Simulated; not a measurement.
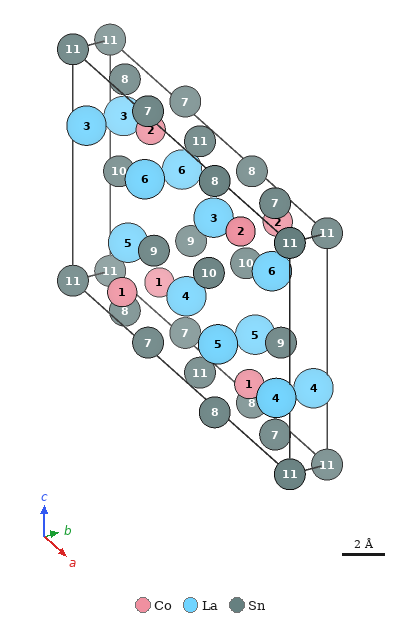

Fig. 1: The structure (spheres-only view of the cell 2 times as large as that of the calculation, set on its symmetry axes, seen slightly off an axis; atoms are numbered from 1 in the order of the input). An atom can appear more than once, as a periodic image.

# La$_{4}$Co$_{2}$Sn$_{5}$: single-point calculation (part 1 of 2)

La$_{4}$Co$_{2}$Sn$_{5}$ (11 atoms in the cell), computed with DFT r2SCAN, scalar-relativistic, plane waves, PAW, spin-polarised.

The structure derives from a Materials Project entry. Figures and captions count atoms from 1; the log counts them from 0 in places.

The program's output:
```
La: projections on atomic orbitals take those of the free atom [Kr 4d10] 4f0 5s2 5p6 5d1 6s2, of charge +0.00 (hamiltonian.pseudopotentials.projection_atoms); the dataset's partial waves leave at most 1.9e-5 of an orbital's norm unspanned inside its sphere
Engine: dft, aarch64-unknown-linux-gnu
Pseudopotentials: kind: paw
Pseudopotential: Co, paw, valence charge 17, recommended cutoff 500 eV (meta_gga), Co.paw
Pseudopotential: La, paw, valence charge 11, recommended cutoff 500 eV (meta_gga), La.paw
Pseudopotential: Sn, paw, valence charge 14, recommended cutoff 500 eV (meta_gga), Sn.paw
Functional definition: r2SCAN
  parameter k0 = 0.174
  parameter k1 = 0.065
  parameter a1 = 4.9479
  exchange = r2scan_x(k0 = k0, k1 = k1, a1 = a1)
  correlation = r2scan_c
Crystal: 11 atoms, lattice volume = 294.699 Å³
Basis set: ecut = 500 eV, 7517 PW (Γ), exchange–correlation on 240×240×360 points (64 copies of the dense FFT grid, shifted against one another)
Bands: 91, of which v1, the nominal top of the filled ones, is band 74 counted from 1 (73 counted from 0)
Symmetry: 4 space group operations
Space group: C2/m (ITA 12), of the structure as read, at distance tolerance 6.7e-5 Å
Magnetic group: BNS 12.58 (UNI 65), of the structure as read, at distance tolerance 6.7e-5 Å
k-points: 14 of 32
Non-local potential: Co, projectors of the file, l = 0: 3, l = 1: 2, l = 2: 3, l = 3: 1
Non-local potential: La, projectors of the file, l = 0: 3, l = 1: 2, l = 2: 2, l = 3: 3
Non-local potential: Sn, projectors of the file, l = 0: 2, l = 1: 2, l = 2: 2, l = 3: 2
PAW form: soft (Blöchl's): semilocal exchange-correlation on the pseudo side does not see the compensation charge
PAW frozen core: Co, regenerated for the run's functional (the file was generated under x = pbe(κ = 0.804, μ = 0.2195149727645171), c = pbe(β = 0.06672455060314922))
PAW frozen core: La, regenerated for the run's functional (the file was generated under x = pbe(κ = 0.804, μ = 0.2195149727645171), c = pbe(β = 0.06672455060314922))
PAW frozen core: Sn, regenerated for the run's functional (the file was generated under x = pbe(κ = 0.804, μ = 0.2195149727645171), c = pbe(β = 0.06672455060314922))
PAW one-centre angular grid: Co, 590 points (default); XC on 160 Gauss nodes
PAW one-centre angular grid: La, 974 points (default); XC on 160 Gauss nodes
PAW one-centre angular grid: Sn, 590 points (default); XC on 249 of its mesh's 2787 points in the sphere
Initial density: superposition of atomic densities (chi_scale 0.1, normalization cell, long waves kept (reshape's long-wave potential 0.13 eV rms))
Starting moments: Σ|m| = 3 μB on 2 of 11 sites
Initial wavefunctions: pseudopotential atomic-orbital guess
Functional: x = r2scan, c = r2scan; τ floored in thin density (d = 2e-4 eV/Å³)
SCF iter   1: F=-65512.619638 eV  HF=-65523.422374 eV  |F-HF|=1.08e1  |Δ(HF+E_count)|=         —  Δρ=2.68e-2 (↑2.29e-2 ↓2.68e-2)  dr2=1.28e1  dr2_τ=7.96e-2  dr2_m=7.55e-2  M=2.429 μB ∫|m|=3.381 μB  β_m=1.00  ethr=3.10e-3  ⟨swp⟩=7.7  Hψ=10528  notcnv=0
preconditioner: auto → Kerker (q_TF=auto, 2.432 Å⁻¹)  [metal: Δε(μ)=0.024 eV  Ē_g=14.088 eV  σ=0.100 eV  W_gap=0.14  n_scr=70 (ndim 8)  ℏωp=24.1 eV  f_vac=0.000  D(μ)=9.30/eV (n_scr^D=70)]
spin=Collinear: Kerker preconditioning applied to the charge; magnetization (m = ρ↑ − ρ↓) channel mixes plain (no charge-response kernel on spin).
SCF iter   2: F=-65511.303205 eV  HF=-65523.218385 eV  |F-HF|=1.19e1  |Δ(HF+E_count)|=   2.04e-1  Δρ=4.43e-2 (↑1.56e-2 ↓4.43e-2)  dr2=1.39e1  dr2_τ=1.90e-2  dr2_m=7.12e-1  M=1.550 μB ∫|m|=2.704 μB  β_m=0.30  ethr=3.10e-3  ⟨swp⟩=3.2  Hψ=3973  notcnv=0  defer=264  κ⁻¹=1.0e0(r=1)
SCF iter   3: F=-65518.891595 eV  HF=-65522.669940 eV  |F-HF|=3.78e0  |Δ(HF+E_count)|=   5.48e-1  Δρ=1.40e-2 (↑1.19e-2 ↓1.40e-2)  dr2=4.87e0  dr2_τ=1.86e-2  dr2_m=1.15e-2  M=2.185 μB ∫|m|=3.422 μB  β_m=1.00  ethr=3.10e-3  ⟨swp⟩=3.0  Hψ=3210  notcnv=0  defer=264  κ⁻¹=1.3e-2(r=2)
SCF iter   4: F=-65521.875716 eV  HF=-65522.133631 eV  |F-HF|=2.58e-1  |Δ(HF+E_count)|=   5.36e-1  Δρ=5.68e-3 (↑3.88e-3 ↓5.68e-3)  dr2=3.68e-1  dr2_τ=4.42e-3  dr2_m=2.18e-2  M=2.361 μB ∫|m|=3.622 μB  β_m=1.00  ethr=3.10e-3  ⟨swp⟩=3.9  Hψ=5211  notcnv=0  defer=285  κ⁻¹=4.0e-4(r=3)
SCF iter   5: F=-65522.046343 eV  HF=-65522.111735 eV  |F-HF|=6.54e-2  |Δ(HF+E_count)|=   2.19e-2  Δρ=4.09e-3 (↑4.09e-3 ↓3.70e-3)  dr2=1.77e-1  dr2_τ=5.20e-4  dr2_m=1.67e-3  M=2.375 μB ∫|m|=3.671 μB  β_m=1.00  ethr=2.49e-4  ⟨swp⟩=3.3  Hψ=3740  notcnv=0  defer=285  κ⁻¹=1.9e-4(r=4)
SCF iter   6: F=-65522.159690 eV  HF=-65522.145728 eV  |F-HF|=1.40e-2  |Δ(HF+E_count)|=   3.40e-2  Δρ=5.39e-3 (↑1.75e-3 ↓5.39e-3)  dr2=8.14e-2  dr2_τ=6.90e-4  dr2_m=2.72e-2  M=2.487 μB ∫|m|=3.850 μB  β_m=1.00  ethr=1.20e-4  ⟨swp⟩=2.6  Hψ=4928  notcnv=0  defer=296  κ⁻¹=5.1e-5(r=5)
SCF iter   7: F=-65522.154133 eV  HF=-65522.173444 eV  |F-HF|=1.93e-2  |Δ(HF+E_count)|=   2.77e-2  Δρ=4.32e-3 (↑1.26e-3 ↓4.32e-3)  dr2=9.39e-2  dr2_τ=6.47e-4  dr2_m=6.90e-3  M=2.533 μB ∫|m|=3.952 μB  β_m=1.00  ethr=5.50e-5  ⟨swp⟩=2.1  Hψ=3101  notcnv=0  defer=298  κ⁻¹=2.5e-5(r=6)
SCF iter   8: F=-65522.231615 eV  HF=-65522.193138 eV  |F-HF|=3.85e-2  |Δ(HF+E_count)|=   1.97e-2  Δρ=1.23e-3 (↑4.68e-4 ↓1.23e-3)  dr2=7.30e-3  dr2_τ=3.38e-4  dr2_m=6.32e-4  M=2.536 μB ∫|m|=3.974 μB  β_m=1.20  ethr=5.50e-5  ⟨swp⟩=2.0  Hψ=2862  notcnv=0  defer=298
Mixer restart at iter 8: flushing history
spin-set hold released at iteration 8 (site moments contracting): the magnetisation degrees of freedom join the quasi-Newton model from the next iteration; the mixer history was flushed
SCF iter   9: F=-65522.244772 eV  HF=-65522.214486 eV  |F-HF|=3.03e-2  |Δ(HF+E_count)|=   2.13e-2  Δρ=9.16e-4 (↑9.06e-4 ↓9.16e-4)  dr2=2.81e-3  dr2_τ=2.71e-5  dr2_m=4.66e-4  M=2.547 μB ∫|m|=3.995 μB  β_m=1.20  ethr=4.93e-6  ⟨swp⟩=2.1  Hψ=3685  notcnv=0  defer=298  κ⁻¹=1.0e0(r=1)
SCF iter  10: F=-65522.247505 eV  HF=-65522.227021 eV  |F-HF|=2.05e-2  |Δ(HF+E_count)|=   1.25e-2  Δρ=1.67e-3 (↑6.10e-4 ↓1.67e-3)  dr2=8.07e-3  dr2_τ=3.94e-5  dr2_m=2.10e-3  M=2.577 μB ∫|m|=4.038 μB  β_m=1.20  ethr=1.90e-6  ⟨swp⟩=2.5  Hψ=4543  notcnv=0  defer=293  κ⁻¹=4.6e-2(r=2)
SCF iter  11: F=-65522.243418 eV  HF=-65522.219819 eV  |F-HF|=2.36e-2  |Δ(HF+E_count)|=   7.20e-3  Δρ=1.70e-3 (↑6.05e-4 ↓1.70e-3)  dr2=7.87e-3  dr2_τ=4.16e-5  dr2_m=2.34e-3  M=2.565 μB ∫|m|=4.021 μB  β_m=1.20  ethr=1.90e-6  ⟨swp⟩=2.0  Hψ=2837  notcnv=0  defer=293  κ⁻¹=1.9e-3(r=3)
SCF iter  12: F=-65522.247450 eV  HF=-65522.226442 eV  |F-HF|=2.10e-2  |Δ(HF+E_count)|=   6.62e-3  Δρ=1.68e-3 (↑6.11e-4 ↓1.68e-3)  dr2=7.83e-3  dr2_τ=3.99e-5  dr2_m=2.21e-3  M=2.577 μB ∫|m|=4.036 μB  β_m=1.20  ethr=1.90e-6  ⟨swp⟩=2.0  Hψ=2789  notcnv=0  defer=293  κ⁻¹=3.1e-5(r=4)
SCF iter  13: F=-65522.265870 eV  HF=-65522.254817 eV  |F-HF|=1.11e-2  |Δ(HF+E_count)|=   2.84e-2  Δρ=1.69e-3 (↑4.29e-4 ↓1.69e-3)  dr2=9.69e-3  dr2_τ=3.52e-5  dr2_m=2.00e-3  M=2.656 μB ∫|m|=4.108 μB  β_m=1.20  ethr=1.90e-6  ⟨swp⟩=3.0  Hψ=4875  notcnv=0  defer=293  κ⁻¹=1.7e-5(r=5)
SCF iter  14: F=-65522.281621 eV  HF=-65522.274222 eV  |F-HF|=7.40e-3  |Δ(HF+E_count)|=   1.94e-2  Δρ=1.37e-3 (↑3.06e-4 ↓1.37e-3)  dr2=7.84e-3  dr2_τ=3.15e-5  dr2_m=1.19e-3  M=2.734 μB ∫|m|=4.160 μB  β_m=1.20  ethr=1.90e-6  ⟨swp⟩=3.1  Hψ=5339  notcnv=0  defer=291  κ⁻¹=1.5e-5(r=6)
SCF iter  15: F=-65522.291826 eV  HF=-65522.283898 eV  |F-HF|=7.93e-3  |Δ(HF+E_count)|=   9.68e-3  Δρ=7.48e-4 (↑2.72e-4 ↓7.48e-4)  dr2=2.29e-3  dr2_τ=1.21e-5  dr2_m=5.06e-4  M=2.777 μB ∫|m|=4.181 μB  β_m=1.20  ethr=1.90e-6  ⟨swp⟩=3.1  Hψ=4846  notcnv=0  defer=286  κ⁻¹=1.4e-5(r=7)
SCF iter  16: F=-65522.299170 eV  HF=-65522.297561 eV  |F-HF|=1.61e-3  |Δ(HF+E_count)|=   1.37e-2  Δρ=5.41e-4 (↑2.60e-4 ↓5.41e-4)  dr2=9.73e-4  dr2_τ=6.27e-6  dr2_m=9.53e-5  M=2.887 μB ∫|m|=4.249 μB  β_m=1.20  ethr=1.55e-6  ⟨swp⟩=3.4  Hψ=5202  notcnv=0  defer=286  κ⁻¹=1.0e-5(r=8)
SCF iter  17: F=-65522.299580 eV  HF=-65522.298821 eV  |F-HF|=7.59e-4  |Δ(HF+E_count)|=   1.26e-3  Δρ=4.06e-4 (↑2.38e-4 ↓4.06e-4)  dr2=6.87e-4  dr2_τ=4.35e-6  dr2_m=2.71e-5  M=2.887 μB ∫|m|=4.250 μB  β_m=1.20  ethr=6.58e-7  ⟨swp⟩=2.0  Hψ=4693  notcnv=0  defer=285  κ⁻¹=2.8e-5(r=8)
SCF iter  18: F=-65522.300019 eV  HF=-65522.299901 eV  |F-HF|=1.18e-4  |Δ(HF+E_count)|=   1.08e-3  Δρ=1.80e-4 (↑1.22e-4 ↓1.80e-4)  dr2=1.39e-4  dr2_τ=9.28e-7  dr2_m=4.72e-6  M=2.897 μB ∫|m|=4.262 μB  β_m=1.20  ethr=4.64e-7  ⟨swp⟩=2.2  Hψ=4460  notcnv=0  defer=285  κ⁻¹=6.2e-5(r=8)
SCF iter  19: F=-65522.299939 eV  HF=-65522.299786 eV  |F-HF|=1.53e-4  |Δ(HF+E_count)|=   1.14e-4  Δρ=1.79e-4 (↑1.06e-4 ↓1.79e-4)  dr2=7.01e-5  dr2_τ=1.10e-6  dr2_m=2.35e-5  M=2.905 μB ∫|m|=4.276 μB  β_m=1.20  ethr=9.39e-8  ⟨swp⟩=2.9  Hψ=4593  notcnv=0  defer=285  κ⁻¹=3.6e-4(r=8)
SCF iter  20: F=-65522.300353 eV  HF=-65522.300346 eV  |F-HF|=7.36e-6  |Δ(HF+E_count)|=   5.59e-4  Δρ=9.31e-5 (↑5.54e-5 ↓9.31e-5)  dr2=4.31e-5  dr2_τ=3.16e-7  dr2_m=4.53e-6  M=2.893 μB ∫|m|=4.272 μB  β_m=1.20  ethr=4.73e-8  ⟨swp⟩=3.0  Hψ=4796  notcnv=0  defer=285  κ⁻¹=4.0e-4(r=8)
SCF iter  21: F=-65522.300384 eV  HF=-65522.300347 eV  |F-HF|=3.72e-5  |Δ(HF+E_count)|=   1.59e-6  Δρ=7.36e-5 (↑3.68e-5 ↓7.36e-5)  dr2=6.30e-6  dr2_τ=1.72e-7  dr2_m=5.18e-6  M=2.892 μB ∫|m|=4.272 μB  β_m=1.20  ethr=2.91e-8  ⟨swp⟩=2.0  Hψ=2972  notcnv=0  defer=285  κ⁻¹=1.3e-4(r=8)
SCF iter  22: F=-65522.300436 eV  HF=-65522.300432 eV  |F-HF|=3.69e-6  |Δ(HF+E_count)|=   8.51e-5  Δρ=2.65e-5 (↑1.54e-5 ↓2.65e-5)  dr2=2.46e-6  dr2_τ=3.54e-8  dr2_m=2.13e-7  M=2.883 μB ∫|m|=4.266 μB  β_m=1.20  ethr=4.26e-9  ⟨swp⟩=3.8  Hψ=5107  notcnv=0  defer=285  κ⁻¹=6.6e-5(r=8)
SCF iter  23: F=-65522.300437 eV  HF=-65522.300435 eV  |F-HF|=2.05e-6  |Δ(HF+E_count)|=   3.10e-6  Δρ=1.41e-5 (↑8.56e-6 ↓1.41e-5)  dr2=9.49e-7  dr2_τ=7.15e-9  dr2_m=5.86e-8  M=2.883 μB ∫|m|=4.266 μB  β_m=1.20  ethr=1.66e-9  ⟨swp⟩=2.0  Hψ=4355  notcnv=0  defer=285  κ⁻¹=1.2e-5(r=8)
SCF iter  24: F=-65522.300438 eV  HF=-65522.300438 eV  |F-HF|=5.33e-7  |Δ(HF+E_count)|=   2.44e-6  Δρ=7.16e-6 (↑6.48e-6 ↓7.16e-6)  dr2=3.53e-7  dr2_τ=2.43e-9  dr2_m=5.85e-8  M=2.883 μB ∫|m|=4.266 μB  β_m=1.20  ethr=6.41e-10  ⟨swp⟩=2.2  Hψ=4354  notcnv=0  defer=285  κ⁻¹=9.7e-5(r=8)
SCF iter  25: F=-65522.300439 eV  HF=-65522.300438 eV  |F-HF|=3.17e-7  |Δ(HF+E_count)|=   5.04e-7  Δρ=5.52e-6 (↑5.52e-6 ↓5.05e-6)  dr2=1.45e-7  dr2_τ=1.71e-9  dr2_m=3.45e-9  M=2.883 μB ∫|m|=4.265 μB  β_m=1.20  ethr=2.38e-10  ⟨swp⟩=2.8  Hψ=4451  notcnv=0  defer=285  κ⁻¹=3.1e-5(r=8)
SCF iter  26: F=-65522.300439 eV  HF=-65522.300439 eV  |F-HF|=1.41e-7  |Δ(HF+E_count)|=   3.02e-7  Δρ=3.23e-6 (↑2.61e-6 ↓3.23e-6)  dr2=5.66e-8  dr2_τ=4.72e-10  dr2_m=8.83e-10  M=2.883 μB ∫|m|=4.265 μB  β_m=1.20  ethr=6.76e-11  ⟨swp⟩=21.3  Hψ=16224  notcnv=0  κ⁻¹=9.5e-5(r=8)
SCF iter  27: F=-65522.300439 eV  HF=-65522.300439 eV  |F-HF|=6.81e-8  |Δ(HF+E_count)|=   1.08e-7  Δρ=1.27e-6 (↑1.14e-6 ↓1.27e-6)  dr2=8.90e-9  dr2_τ=8.25e-11  dr2_m=1.81e-9  M=2.883 μB ∫|m|=4.265 μB  ethr=3.82e-11  ⟨swp⟩=5.8  Hψ=10097  notcnv=0
SCF 1 converged in 27 iterations: F = -65522.300439 eV  dr2 = 8.90e-9
  greatest PAW one-centre occupation: 1.005 electrons in one spin orbital (limit 2), on the Co atom at site 1 (counted from 0), in its partial waves of l = 1
```

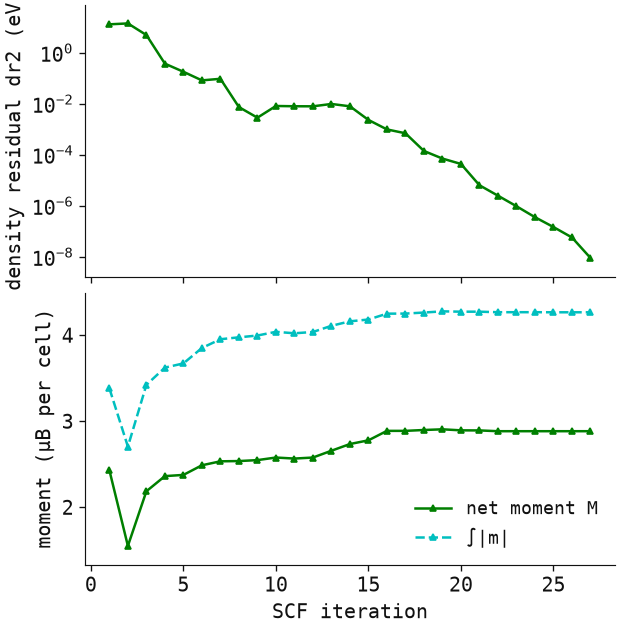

Fig. 2: Convergence of the self-consistent field: density residual dr2 and magnetic moment against the SCF iteration. The residual comes down, with one marked jump up, by a factor of about 3, at step 10. The net moment goes from 2.4 to 2.9 μB per cell, with excursions between 1.6 and 2.9 on the way.

```
this state was not tested for a lower state beside it, because the mixer in use, unlike msr1, does not test its closes by its own steps (another_mixer; see scf.mixing.algorithm and scf.lower_state_search)
SCF converged after 27 iterations
Magnetization: 2.8830 μB (75.4415 up, 72.5585 down)
Absolute magnetization: 4.2909 μB (∫|ρ↑−ρ↓|, with the PAW one-centre terms)
Spin contamination: 0.4984 ħ² per cell (⟨S²⟩ above its minimum at these occupations)
Per-site moments (μB) at R_I (Å): [(1.5795674308912204, 1.0749240670533964), (1.5795674308912206, 1.0749240670533962), (-0.03032181914149676, 1.3487746519242645), (-0.030321819141496655, 1.3487746519242647), (-0.01941761390983263, 1.330062888904308), (-0.019417613909832668, 1.330062888904308), (-0.03543629039000449, 1.1282144425230862), (-0.035436290390004316, 1.1282144425230862), (0.005054063368476845, 1.0936542405808038), (0.005054063368476959, 1.0936542405808043), (0.029137209598366423, 1.0749240670533962)]
Free energy (F): -65522.300439 eV
Harris-Foulkes:  -65522.300439 eV  (|F-HF|=6.81e-8)
```

The r2SCAN single point behind this (11 atoms in its input) took 54 s on 8 threads of Arm Neoverse V2, with a peak memory of 3.5 GiB. Launch command: `dft run input.yaml --threads 8 --pin off --max-ram 14336MiB --backend cpu --events-out ev --progress --plain --runs-dir out`. The host was shared with other jobs. The program was a development build.
